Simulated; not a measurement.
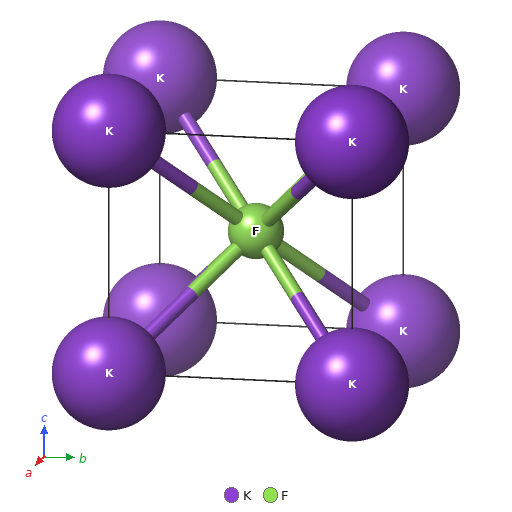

System: KF, space group Pm-3m (No. 221). The picture shows the conventional cell.

Starting cell:
```
K F
1.0
     3.25895    0.00000    0.00000
     0.00000    3.25895    0.00000
     0.00000    0.00000    3.25895
K F
1 1
Direct
  0.00000 0.00000 0.00000
  0.50000 0.50000 0.50000
```

Calculation: all-electron LAPW DFT, non-collinear spins; energies at scaled volumes of the given cell, shape and fractions fixed, counted from the fit's minimum, third-order Birch-Murnaghan fit. Level: PBE, noncollinear.

k mesh 6×6×6; occupations Fermi–Dirac; smearing width 0.1 eV; potentials all electron LAPW, scalar relativistic; program settings basis error eV/atom 0.001.

What does the calculation give for the energy and pressure against volume? The volume takes the values 16.27, 16.61, 16.96, 17.31, 17.65, 18.00, 18.34 Å³/atom.

A third-order Birch–Murnaghan fit gives V0 = 17.30 Å³/atom, B0 = 32.9 GPa and B′ = 4.8. The energy is 7.15 meV/atom at volume 16.27 Å³/atom and 5.74 meV/atom at 18.34 Å³/atom; the lowest computed point is at volume 17.31 Å³/atom (0.00 meV/atom), in a single well. The pressure falls from 2.35 GPa at volume 16.27 Å³/atom to −1.67 GPa at 18.34 Å³/atom, and changes sign near 17.30 Å³/atom.

```csv
volume (Å³/atom),energy (meV/atom),pressure (GPa)
16.27,7.15,2.35
16.61,3.04,1.47
16.96,0.72,0.69
17.31,0.00,-0.01
17.65,0.70,-0.63
18.00,2.66,-1.18
18.34,5.74,-1.67
```

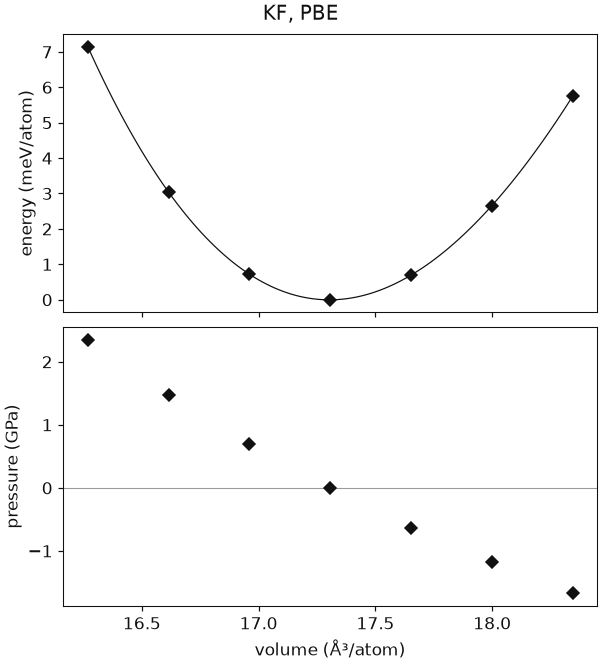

Limits of the calculation: the program warns: seeded moment not kept.

Time and hardware: a run of the PBE equation of state behind this (2 atoms in its input) needed 2.6 min of wall time on one thread of Arm Neoverse V1. The host was shared, and the program was a development build.
